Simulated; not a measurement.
This input was run:

```
crystal:
  lattice:
    - [3.190070171, 0.0, 0.0]
    - [0.0, 3.190070171, 0.0]
    - [0.0, 0.0, 25.4908154053]
  atoms:
    - { symbol: Si, position: [0.0, 0.0, 0.3334534367] }
    - { symbol: Mo, position: [0.5, 0.5, 0.3840623199] }
    - { symbol: Si, position: [0.0, 0.0, 0.4346712031] }
    - { symbol: Si, position: [0.5, 0.5, 0.4840219205] }
    - { symbol: Mo, position: [0.0, 0.0, 0.5352171665] }
    - { symbol: Si, position: [0.5, 0.5, 0.5820857083] }
    - { symbol: Ru, position: [0.5, 0.75, 0.6880566693], spin: 4.0 }
basis:
  ecutwfc: 420
kpoints:
  mp_grid: { grid: [9, 9, 1] }
hamiltonian:
  xc: pbesol
scf:
  occupations: { method: gaussian, width: 0.1 }
output:
  forces: true
  stress: true
  eigenvalues: true
  populations: true
  write_density: true
  write_potential: true
  elf: true
  volumetric_format: npy
magnetization:
  spin_polarized: true
efield:
  axis: 3
  dipole_correction: true
  ramp_width: 0.04
```

Run as:
```bash
dft run input.yaml --threads 1 --pin off --max-ram 2560MiB --backend cpu --events-out ev --progress --plain --runs-dir out
```

What does the potential across the slab give for the work function?

The work function is 4.76 eV at the right face and 4.52 eV at the left. The vacuum levels differ by 0.24 eV, so the slab carries a dipole along its normal. The outermost atoms are 9.0 Å apart, which leaves 16.5 Å of vacuum in a cell 25.5 Å high.

The atoms aren't at rest in this cell (largest force 2.5 eV/Å), so the relaxed material can differ.

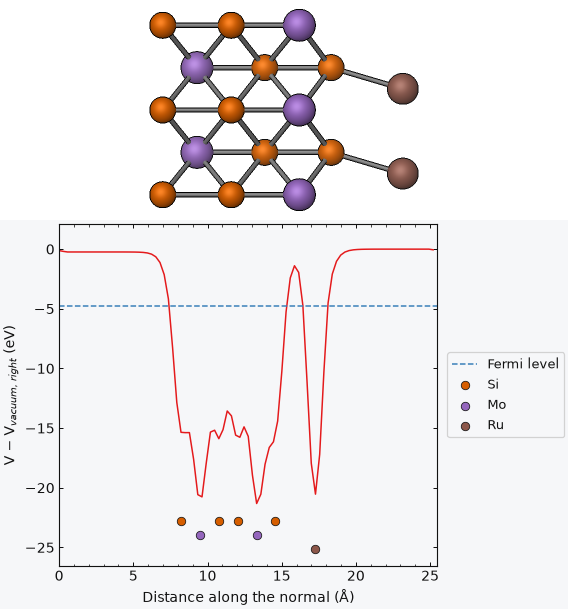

Plane-averaged electrostatic potential energy of an electron across the slab; circles at the bottom mark the heights of the atoms. The structure is drawn too.

The PBEsol single point behind this (7 atoms in its input) needed 2.3 min on one thread of Intel Xeon Platinum 8259CL (Skylake/Cascade Lake), with a peak memory of 0.77 GiB. The host was shared with other jobs. The program was a development build.
